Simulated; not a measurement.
# NiPt: spin Hall conductivity from Wannier functions

Wanted: a Wannier model of NiPt with spin–orbit coupling and its spin Hall conductivity.

Program: an electronic-structure code. Level of theory: LDA, plane waves, spinors with spin–orbit coupling; Wannier interpolation. Results are calculated unless marked as measured.

**1. The structure**

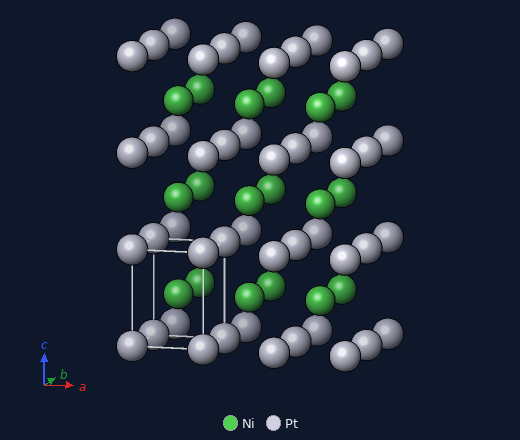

Start, viewed slightly off an axis; nickel green, platinum light grey. 3×2×3 cells are drawn. Some periodic images of atoms are drawn too.

The cell is taken from the Materials Project. The cell comes from a database of computed structures and need not be a phase that has been made.

**2. Self-consistent run**

Without spin–orbit coupling the anomalous Hall conductivity of a collinear magnet vanishes, so the run uses two-component states. It also sets the energy scale for the windows of the Wannier step. With the coupling on, the direction of the moments lowers the symmetry and decides which components may be finite. A path through the zone is solved too, as a test for the model.

Starting order: parallel moments, majority spin along (0.00, 0.00, 1.00).

File input.yaml:

```yaml
crystal:
  lattice:
    - [2.7099397941, 0.0, 0.0]
    - [0.0, 2.7099397941, 0.0]
    - [0.0, 0.0, 3.57832]
  atoms:
    - { symbol: Ni, position: [0.5, 0.5, 0.5], spin: 1.0, spin_axis: [0.0, 0.0, 1.0] }
    - { symbol: Pt, position: [0.0, 0.0, 0.0] }
kpoints:
  mp_grid: { grid: [8, 8, 6] }
  band_path:
    path:
      - [0.0, 0.0, 0.0]
      - [0.0, 0.5, 0.0]
      - [0.5, 0.5, 0.0]
      - [0.0, 0.0, 0.0]
      - [0.0, 0.0, 0.5]
      - [0.0, 0.5, 0.5]
    npoints: 15
scf:
  occupations: { method: fermi_dirac, width: 0.05 }
  n_extra_bands: 18
  max_iter: 120
hamiltonian:
  xc: lda
  pseudopotentials: { kind: nc_fr }
magnetization:
  noncollinear: true
  spin_orbit: true
basis:
  ecutwfc: 1070.0
output:
  write_bands: true
  eigenvalues: true
checkpoint:
  write: ck
```

On the command line:

```console
$ dft run input.yaml --threads 2 --pin off --max-ram 5120MiB --backend cpu --events-out ev --progress --plain --runs-dir out
```

The log of the run:

```text
Error: no pseudopotential record for Ni at <dir> Nothing was run.
  By this build's list the table `kind: nc_fr`, `accuracy: standard` of `hamiltonian.pseudopotentials` has no Ni in this build's library.
Fix: name a record of your own for Ni alone.
  For LDA this build's library has no other record for Ni that a `kind: nc_fr` deck can take. What follows is what a deck of another `kind` or functional would find; either is another calculation.
  For LDA it has Ni in tables that a scalar-relativistic kind selects in `hamiltonian.pseudopotentials`:
    kind: nc       accuracy: standard or stringent
  For PBE (`xc_functional: pbe` under `hamiltonian.pseudopotentials`) it has Ni under
    kind: nc_fr    accuracy: standard or stringent
    kind: paw_fr   source: dft (records made by j only under `magnetization.spin_orbit: true`) (the limits of `source: dft`: that key's Limitations)
  For PBEsol (`xc_functional: pbesol` under `hamiltonian.pseudopotentials`) it has Ni under
    kind: nc_fr    accuracy: standard or stringent
  To change Ni alone, name a record of the deck's `kind` under `hamiltonian.pseudopotentials.paw`, as `Ni: <path>` (`python -m dft.pseudopotential add <file.upf> <file.paw>` makes one from a UPF file).
  `python` is the interpreter of the environment that holds the engine's wheel, or a checkout's `.venv/bin/python`.
```

Run time: 0.03 s. Hardware: 2 threads of Arm Neoverse V2, shared host; peak memory 0.064 GiB.

The run ended with an error.

The program's message: “Error: no pseudopotential record for Ni at <dir> Nothing was run.”

**3. Summary of results**

```
Hall conductivities : none obtained
```

The self-consistent run ended with an error, so no Wannier model was built.

[Logs and program files are shortened in this print: banners, set-up blocks, solver, clock and traceback lines can be left out without a mark of their own.]

[Logs are printed without paths, hosts, clocks, repeated set-up lines and the standing remarks that a program may print on its own settings, such as how far it seeks lower states.]

[Hosts, paths, dates, database ids (printed as entryN), source tags and the programs' standing remarks are cut or masked in the printed files.]

[Where a cell is said to come from a database of computed structures, the database is the Materials Project.]

[Lattice constants of own cells that a recipe calls measured were typed without a cited source.]
